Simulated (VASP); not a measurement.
# A vacancy on the Mg site in Mg (Magnesium), part 3 of 4

Aim: the formation energy and local structure of a vacancy on the Mg site in Mg (Magnesium). The start is a cell from a database of measured crystal structures.

VASP 6.6.1; PBE; plane waves and PAW (Mg).

So far. Step 2 (Relaxing the host crystal): The run ended after 6 ionic steps, 0.003 eV below its first step, once forces and stress met EDIFFG = -0.02. Step 3 (The supercell without the defect): The host is treated as a metal, as its relaxation found a gap under 0.3 eV or none, and only the neutral defect is run.

## 4. The defect cell

System of this step: Mg (Magnesium). The cell holds 35 atoms: 35 Mg. Cell: a = 9.626 Å, b = 9.626 Å, c = 10.245 Å, α = 90.0°, β = 90.0°, γ = 120.0°. It derives from Mg (Magnesium). Nearest the centre at fractional (0.222, 0.111, 0.375): Mg24 at 3.16 Å, Mg25 at 3.16 Å, Mg18 at 3.16 Å, Mg19 at 3.16 Å, Mg22 at 3.16 Å, Mg23 at 3.16 Å, Mg2 at 3.21 Å, Mg4 at 3.21 Å.

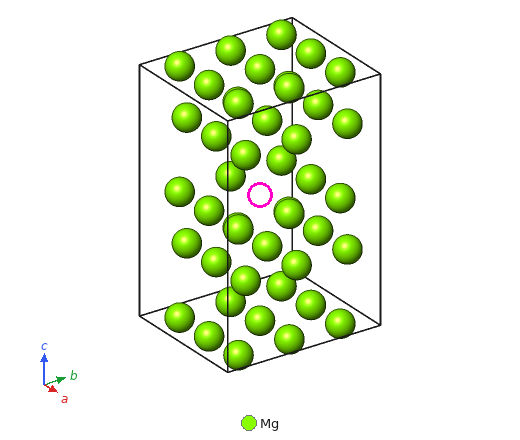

The cell of this step (magnesium green). A ring marks the centre wherever it is empty. Some periodic images of atoms are drawn too.

The host is treated as a metal, since its gap is under 0.3 eV or closed. The run keeps 12 symmetry operations, which cuts the number of k-points but bars distortions that break them. The atoms relax at the host's fixed cell.

The input, INCAR:

```
SYSTEM = Mg
PREC = Normal
ENCUT = 300
EDIFF = 1E-05
NELM = 120
ISMEAR = 1
SIGMA = 0.2
LREAL = Auto
ALGO = Fast
GGA = PE
NBANDS = 60
LORBIT = 11
LWAVE = .FALSE.
LCHARG = .TRUE.
KPAR = 4
LASPH = .TRUE.
IBRION = 2
NSW = 50
ISIF = 2
EDIFFG = -0.03
POTIM = 0.4
MAXMIX = 40
ISYM = 2
```

The input, POSCAR:

```
Mg
1.0
    9.6262608162      0.0000000000      0.0000000000
   -4.8131304081      8.3365864104      0.0000000000
    0.0000000000      0.0000000000     10.2454401418
Mg
35
Direct
    0.2222222200      0.1111111100      0.8750000000
    0.2222222200      0.4444444400      0.3750000000
    0.2222222200      0.4444444400      0.8750000000
    0.2222222200      0.7777777800      0.3750000000
    0.2222222200      0.7777777800      0.8750000000
    0.5555555600      0.1111111100      0.3750000000
    0.5555555600      0.1111111100      0.8750000000
    0.5555555600      0.4444444400      0.3750000000
    0.5555555600      0.4444444400      0.8750000000
    0.5555555600      0.7777777800      0.3750000000
    0.5555555600      0.7777777800      0.8750000000
    0.8888888900      0.1111111100      0.3750000000
    0.8888888900      0.1111111100      0.8750000000
    0.8888888900      0.4444444400      0.3750000000
    0.8888888900      0.4444444400      0.8750000000
    0.8888888900      0.7777777800      0.3750000000
    0.8888888900      0.7777777800      0.8750000000
    0.1111111100      0.2222222200      0.1250000000
    0.1111111100      0.2222222200      0.6250000000
    0.1111111100      0.5555555600      0.1250000000
    0.1111111100      0.5555555600      0.6250000000
    0.1111111100      0.8888888900      0.1250000000
    0.1111111100      0.8888888900      0.6250000000
    0.4444444400      0.2222222200      0.1250000000
    0.4444444400      0.2222222200      0.6250000000
    0.4444444400      0.5555555600      0.1250000000
    0.4444444400      0.5555555600      0.6250000000
    0.4444444400      0.8888888900      0.1250000000
    0.4444444400      0.8888888900      0.6250000000
    0.7777777800      0.2222222200      0.1250000000
    0.7777777800      0.2222222200      0.6250000000
    0.7777777800      0.5555555600      0.1250000000
    0.7777777800      0.5555555600      0.6250000000
    0.7777777800      0.8888888900      0.1250000000
    0.7777777800      0.8888888900      0.6250000000
```

The input, KPOINTS:

```
Automatic mesh
0
Gamma
4 4 4
0 0 0
```

The projector-augmented-wave data sets are Mg (PBE family, release 64).

Run with:

```sh
$ mpirun -np 4 vasp_std
```

Output:

```text
[banner, memory and clock lines left out]
running    4 mpi-ranks, on    1 nodes
 distrk:  each k-point on    1 cores,    4 groups
 distr:  one band on    1 cores,    1 groups

 POSCAR found type information on POSCAR Mg
 POSCAR found :  1 types and      35 ions
 LDA part: xc-table for (Slater+PW92), standard interpolation
 POSCAR, INCAR and KPOINTS ok, starting setup
 FFT: planning ... GRIDC
 FFT: planning ... GRID_SOFT
 FFT: planning ... GRID
 WAVECAR not read
 entering main loop
       N       E                     dE             d eps       ncg     rms          rms(c)
DAV:   1     0.394532274979E+02    0.39453E+02   -0.14377E+04  1440   0.548E+02
DAV:   2    -0.475002046622E+02   -0.86953E+02   -0.81097E+02  1696   0.768E+01
DAV:   3    -0.520319629005E+02   -0.45318E+01   -0.43658E+01  1840   0.141E+01
DAV:   4    -0.521046761512E+02   -0.72713E-01   -0.72343E-01  1720   0.201E+00
DAV:   5    -0.521055646435E+02   -0.88849E-03   -0.88789E-03  1764   0.247E-01    0.408E+00
RMM:   6    -0.519262331874E+02    0.17933E+00   -0.12741E-01  1440   0.596E-01    0.258E+00
RMM:   7    -0.518091062329E+02    0.11713E+00   -0.86005E-02  1440   0.706E-01    0.599E-01
RMM:   8    -0.517965197171E+02    0.12587E-01   -0.68438E-03  1440   0.270E-01    0.956E-02
RMM:   9    -0.517959028974E+02    0.61682E-03   -0.97632E-04  1445   0.924E-02    0.414E-02
RMM:  10    -0.517958963053E+02    0.65921E-05   -0.12875E-04  1446   0.305E-02    0.121E-02
RMM:  11    -0.517959061213E+02   -0.98160E-05   -0.20580E-05  1094   0.125E-02
   1 F= -.51795906E+02 E0= -.51784699E+02  d E =-.517959E+02
 curvature:   0.00 expect dE= 0.000E+00 dE for cont linesearch  0.000E+00
 trial: gam= 0.00000 g(F)=  0.301E-02 g(S)=  0.000E+00 ort = 0.000E+00 (trialstep = 0.100E+01)
 search vector abs. value=  0.301E-02
 bond charge predicted
       N       E                     dE             d eps       ncg     rms          rms(c)
DAV:   1    -0.517987106701E+02   -0.28144E-02   -0.55422E-03  1780   0.216E-01    0.139E-02
RMM:   2    -0.517987129768E+02   -0.23067E-05   -0.32243E-04  1440   0.519E-02    0.564E-03
RMM:   3    -0.517987163319E+02   -0.33551E-05   -0.40537E-05  1223   0.216E-02
   2 F= -.51798716E+02 E0= -.51787431E+02  d E =-.281021E-02
[...]
3 F= -.51804853E+02 E0= -.51793318E+02  d E =-.894688E-02
[...]
4 F= -.51806903E+02 E0= -.51794862E+02  d E =-.109968E-01
 curvature:  -2.64 expect dE=-0.148E-02 dE for cont linesearch -0.584E-03
 ZBRENT: bracketing found
 ZBRENT: interpolating
 opt :   7.8523  next Energy=   -51.807779 (dE=-0.119E-01)
 bond charge predicted
       N       E                     dE             d eps       ncg     rms          rms(c)
DAV:   1    -0.518077162236E+02   -0.81857E-03   -0.25546E-02  1528   0.465E-01    0.313E-02
RMM:   2    -0.518077206544E+02   -0.44308E-05   -0.14152E-03  1440   0.110E-01    0.717E-03
RMM:   3    -0.518077394214E+02   -0.18767E-04   -0.16612E-04  1432   0.444E-02    0.573E-03
RMM:   4    -0.518077419438E+02   -0.25224E-05   -0.23866E-05  1041   0.187E-02
   5 F= -.51807742E+02 E0= -.51795883E+02  d E =-.118358E-01
 curvature:  -3.96 expect dE=-0.850E-03 dE for cont linesearch -0.170E-05
 trial: gam= 0.05939 g(F)=  0.215E-03 g(S)=  0.000E+00 ort = 0.359E-04 (trialstep = 0.237E+01)
 search vector abs. value=  0.229E-03
 reached required accuracy - stopping structural energy minimisation
```

It took 73 s on 4 MPI ranks of Intel Xeon 6975P-C (Granite Rapids), shared host; peak memory 1.6 GiB.

Parts of OUTCAR (step 4):

```text
 Subroutine GETGRP returns: Found 12 space group operations
 (whereof  2 operations were pure point group operations)

The static configuration has the point symmetry C_1h.
 The point group associated with its full space group is D_3h.

 Found     12 irreducible k-points:

   k-points           NKPTS =     12   k-points in BZ     NKDIM =     12   number of bands    NBANDS=     60

   NELECT =      70.0000    total number of electrons

 E-fermi :   2.4601

 k-point     1 :       0.0000    0.0000    0.0000
  band No.  band energies     occupation
    ...
     25       1.8815      2.00034
     26       1.8815      2.00034
     27       1.9738      2.00313
     28       1.9738      2.00313
     29       2.0535      2.01435
     30       2.6645     -0.05458
     31       2.6913     -0.06934
     32       2.7946     -0.03949
     33       2.7946     -0.03949
     34       2.8840     -0.01067
    ...

 k-point     2 :       0.2500    0.0000    0.0000
  band No.  band energies     occupation
    ...
     29       1.8611      2.00019
     30       2.0575      2.01533
     31       2.0816      2.02229
     32       2.1139      2.03445
     33       2.1319      2.04239
     34       2.5548      0.28920
     35       2.6657     -0.05564
     36       2.7079     -0.07085
     37       2.9106     -0.00651
     38       2.9128     -0.00623
    ...

  Total       -1.1229155     -1.1229155     -1.1709193      0.0000000      0.0000000      0.0000000
  in kB       -2.1881705     -2.1881705     -2.2817131      0.0000000      0.0000000      0.0000000
  external PRESSURE =      -2.2193514 kB  Pullay stress =       0.0000000 kB

 POSITION                                       TOTAL-FORCE (eV/Angst)
 -----------------------------------------------------------------------------------
      1.60438      0.92629      8.96476         0.000000     -0.000000     -0.000000
      0.01048      3.69100      3.84204        -0.002840      0.004525     -0.000000
     -0.00522      3.70975      8.96476         0.004801     -0.022066     -0.000000
     -1.61139      6.50016      3.84204         0.002499     -0.004722     -0.000000
     -1.60300      6.47719      8.96476        -0.016709      0.015190     -0.000000
      4.79564      0.92429      3.84204         0.005339      0.000197     -0.000000
      4.81973      0.92851      8.96476        -0.021510      0.006876     -0.000000
      3.19828      3.69100      3.84204         0.002840      0.004525     -0.000000
      3.21397      3.70975      8.96476        -0.004801     -0.022066     -0.000000
      1.60438      6.48401      3.84204         0.000000     -0.000000     -0.000000
      1.60438      6.48401      8.96476         0.000000     -0.000000     -0.000000
      8.03937      0.92429      3.84204        -0.005339      0.000197     -0.000000
      8.01529      0.92851      8.96476         0.021510      0.006876     -0.000000
      6.41751      3.70515      3.84204         0.000000     -0.000000     -0.000000
      6.41751      3.70515      8.96476         0.000000     -0.000000     -0.000000
      4.82014      6.50016      3.84204        -0.002499     -0.004722     -0.000000
      4.81176      6.47719      8.96476         0.016709      0.015190     -0.000000
      0.01756      1.84243      1.29971         0.008438     -0.004872      0.008559
      0.01756      1.84243      6.38437         0.008438     -0.004872     -0.008559
     -1.60314      4.63215      1.27550        -0.000467     -0.000270      0.014396
     -1.60314      4.63215      6.40858        -0.000467     -0.000270     -0.014396
     -3.20875      7.43058      1.29971         0.000000      0.009744      0.008559
     -3.20875      7.43058      6.38437         0.000000      0.009744     -0.008559
      3.19119      1.84243      1.29971        -0.008438     -0.004872      0.008559
      3.19119      1.84243      6.38437        -0.008438     -0.004872     -0.008559
      1.60438      4.62581      1.28149         0.000000      0.002841     -0.002087
      1.60438      4.62581      6.40259         0.000000      0.002841      0.002087
     -0.00487      7.41311      1.28149         0.002461     -0.001421     -0.002087
     -0.00487      7.41311      6.40259         0.002461     -0.001421      0.002087
      6.41751      1.85114      1.27550         0.000000      0.000540      0.014396
      6.41751      1.85114      6.40858         0.000000      0.000540     -0.014396
      4.81189      4.63215      1.27550         0.000467     -0.000270      0.014396
      4.81189      4.63215      6.40858         0.000467     -0.000270     -0.014396
      3.21362      7.41311      1.28149        -0.002461     -0.001421     -0.002087
      3.21362      7.41311      6.40259        -0.002461     -0.001421      0.002087
 -----------------------------------------------------------------------------------
    total drift:                               -0.000021      0.000017      0.000000

  FREE ENERGIE OF THE ION-ELECTRON SYSTEM (eV)
  ---------------------------------------------------
  free  energy   TOTEN  =       -51.8077419438 eV

  energy  without entropy=      -51.7721645984  energy(sigma->0) =      -51.79588283

 total charge
# of ion       s       p       d       tot
------------------------------------------
    1        0.207   0.127   0.011   0.345
    2        0.211   0.124   0.010   0.345
    3        0.208   0.128   0.011   0.348
    4        0.211   0.124   0.010   0.345
    5        0.208   0.128   0.011   0.348
    6        0.211   0.124   0.010   0.345
    7        0.208   0.128   0.011   0.348
    8        0.211   0.124   0.010   0.345
    9        0.208   0.128   0.011   0.348
   10        0.208   0.127   0.011   0.346
   11        0.208   0.127   0.012   0.347
   12        0.211   0.124   0.010   0.345
   13        0.208   0.128   0.011   0.348
   14        0.209   0.125   0.012   0.346
   15        0.209   0.127   0.012   0.349
   16        0.211   0.124   0.010   0.345
   17        0.208   0.128   0.011   0.348
   18        0.211   0.123   0.010   0.344
   19        0.211   0.123   0.010   0.344
   20        0.209   0.126   0.012   0.347
   21        0.209   0.126   0.012   0.347
   22        0.211   0.123   0.010   0.344
   23        0.211   0.123   0.010   0.344
   24        0.211   0.123   0.010   0.344
   25        0.211   0.123   0.010   0.344
   26        0.207   0.128   0.012   0.347
   27        0.207   0.128   0.012   0.347
   28        0.207   0.128   0.012   0.347
   29        0.207   0.128   0.012   0.347
   30        0.209   0.126   0.012   0.347
   31        0.209   0.126   0.012   0.347
   32        0.209   0.126   0.012   0.347
   33        0.209   0.126   0.012   0.347
   34        0.207   0.128   0.012   0.347
   35        0.207   0.128   0.012   0.347
--------------------------------------------------
tot          7.318   4.409   0.384  12.111

[... 6 parts as in an earlier step ...]

[... 6 further parts left out ...]
```

The run keeps the 12 symmetry operations of its start, so it cannot find a distortion of lower symmetry.

The steps of the relaxation:

```
step  energy less that of the first step (eV)  largest force (eV/Å)
   1                                   0.0000                0.0918
   2                                  -0.0028                0.0814
   3                                  -0.0089                0.0509
   4                                  -0.0110                0.0338
   5                                  -0.0118                0.0226
```

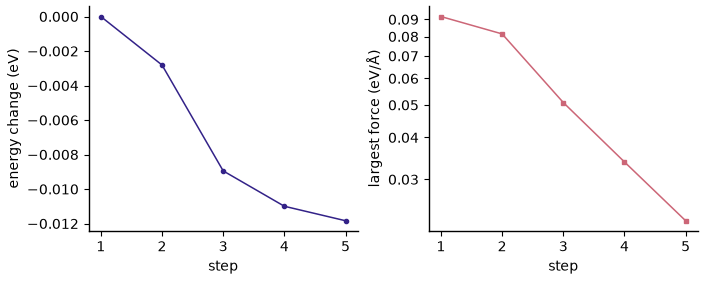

Energy and largest force along the relaxation.

The atoms that moved most (Å):

```
atom      dx      dy      dz  length
Mg24  -0.018  -0.010   0.019   0.028
Mg25  -0.018  -0.010  -0.019   0.028
Mg22   0.000   0.020   0.019   0.028
Mg23   0.000   0.020  -0.019   0.028
Mg18   0.018  -0.010   0.019   0.028
Mg19   0.018  -0.010  -0.019   0.028
 Mg6  -0.017  -0.002   0.000   0.018
Mg12   0.017  -0.002   0.000   0.018
```

Final coordinates:

```cif
data_structure
_symmetry_space_group_name_H-M 'P 1'
_symmetry_Int_Tables_number 1
_cell_length_a 9.6263
_cell_length_b 9.6263
_cell_length_c 10.2454
_cell_angle_alpha 90.000
_cell_angle_beta 90.000
_cell_angle_gamma 120.000
_cell_volume 822.20
loop_
_atom_site_label
_atom_site_type_symbol
_atom_site_fract_x
_atom_site_fract_y
_atom_site_fract_z
_atom_site_occupancy
Mg1 Mg 0.22222 0.11111 0.87500 1
Mg2 Mg 0.22246 0.44275 0.37500 1
Mg3 Mg 0.22196 0.44500 0.87500 1
Mg4 Mg 0.22246 0.77971 0.37500 1
Mg5 Mg 0.22196 0.77696 0.87500 1
Mg6 Mg 0.55362 0.11087 0.37500 1
Mg7 Mg 0.55637 0.11138 0.87500 1
Mg8 Mg 0.55362 0.44275 0.37500 1
Mg9 Mg 0.55637 0.44500 0.87500 1
Mg10 Mg 0.55556 0.77778 0.37500 1
Mg11 Mg 0.55556 0.77778 0.87500 1
Mg12 Mg 0.89059 0.11087 0.37500 1
Mg13 Mg 0.88834 0.11138 0.87500 1
Mg14 Mg 0.88889 0.44444 0.37500 1
Mg15 Mg 0.88889 0.44444 0.87500 1
Mg16 Mg 0.89059 0.77971 0.37500 1
Mg17 Mg 0.88834 0.77696 0.87500 1
Mg18 Mg 0.11233 0.22101 0.12686 1
Mg19 Mg 0.11233 0.22101 0.62314 1
Mg20 Mg 0.11128 0.55564 0.12449 1
Mg21 Mg 0.11128 0.55564 0.62551 1
Mg22 Mg 0.11233 0.89132 0.12686 1
Mg23 Mg 0.11233 0.89132 0.62314 1
Mg24 Mg 0.44201 0.22101 0.12686 1
Mg25 Mg 0.44201 0.22101 0.62314 1
Mg26 Mg 0.44411 0.55488 0.12508 1
Mg27 Mg 0.44411 0.55488 0.62492 1
Mg28 Mg 0.44411 0.88923 0.12508 1
Mg29 Mg 0.44411 0.88923 0.62492 1
Mg30 Mg 0.77769 0.22205 0.12449 1
Mg31 Mg 0.77769 0.22205 0.62551 1
Mg32 Mg 0.77769 0.55564 0.12449 1
Mg33 Mg 0.77769 0.55564 0.62551 1
Mg34 Mg 0.77845 0.88923 0.12508 1
Mg35 Mg 0.77845 0.88923 0.62492 1
```

Numbers from this step:

```yaml
electronic_steps: 27
electrons: 70
free_energy_toten: -51.8077 eV
energy_at_zero_smearing: -51.7959 eV
fermi_energy: 2.460 eV
```

[end of part 3 of 4]

[Lines on the potential files, build, host, timing and source positions are cut from VASP's logs without a mark.]

[Logs are printed without paths, hosts, clocks, repeated set-up lines and the standing remarks that a program may print on its own settings, such as how far it seeks lower states.]

[Hosts, paths, dates, database ids (printed as entryN), source tags and the programs' standing remarks are cut or masked in the printed files.]

[Runs that stopped without an error message from VASP are left out.]

[In band tables of VASP the shares of atoms and orbitals are scaled to a sum of 1 inside the atoms' spheres.]
